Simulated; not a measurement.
# Which axis? Three views of TlCl₂

TlCl₂ in the tetragonal space group I4₁/a; a = 6.960 Å and c = 15.191 Å. This is the relaxed structure, by PBEsol.

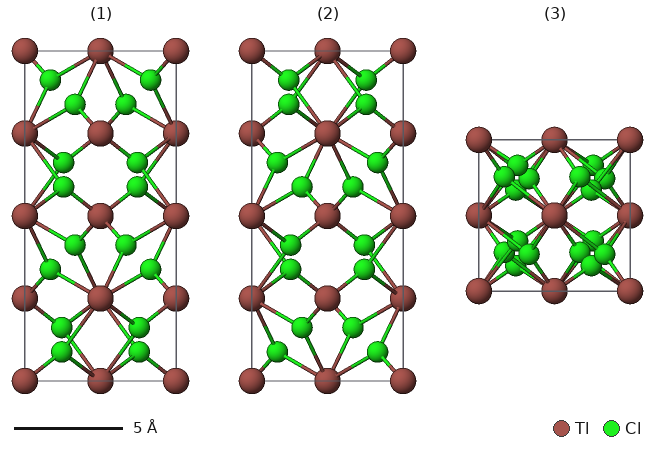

**Which panel looks down c?** Panel (3). Down c the outline of a tetragonal cell is a square, 6.96 Å on a side. The other two show rectangles of 6.96 by 15.19 Å.

Atoms that lie behind one another merge in such a view: the 39 balls drawn show at 31 places down a, 31 places down b and 25 places down c.

Whether TlCl₂ takes this structure at room conditions isn't tested here.

The run (cell relaxation, PBEsol, TlCl2, 12 atoms, k-mesh 6×6×6, cutoff 420 eV) took 3.8 min on 1 thread of Arm Neoverse V2, shared host.
